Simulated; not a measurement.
# Cu₂Sb seen along its three axes

Cu₂Sb in the tetragonal space group P4/nmm; a = 3.955 Å and c = 6.048 Å. This is the relaxed structure, by PBEsol.

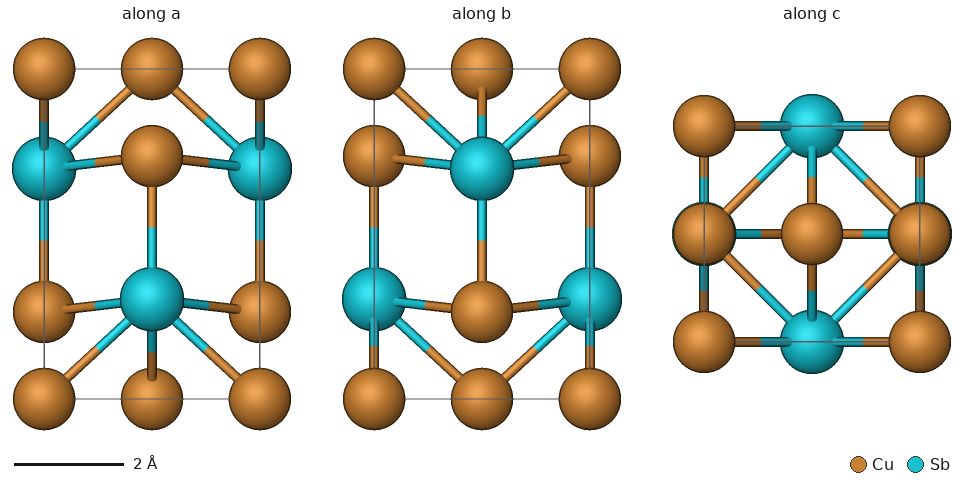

Down c the outline of the cell is a square, 3.96 Å on a side. The other two views show the cell's height c = 6.05 Å.

Atoms that lie behind one another merge in such a view: the 18 balls drawn show at 12 places down a, 12 places down b and 9 places down c.

Cost of the run (cell relaxation, PBEsol, Cu2Sb, 6 atoms, k-mesh 10×10×8, cutoff 420 eV): 77 s of wall time on 4 threads of Arm Neoverse V1, shared host.
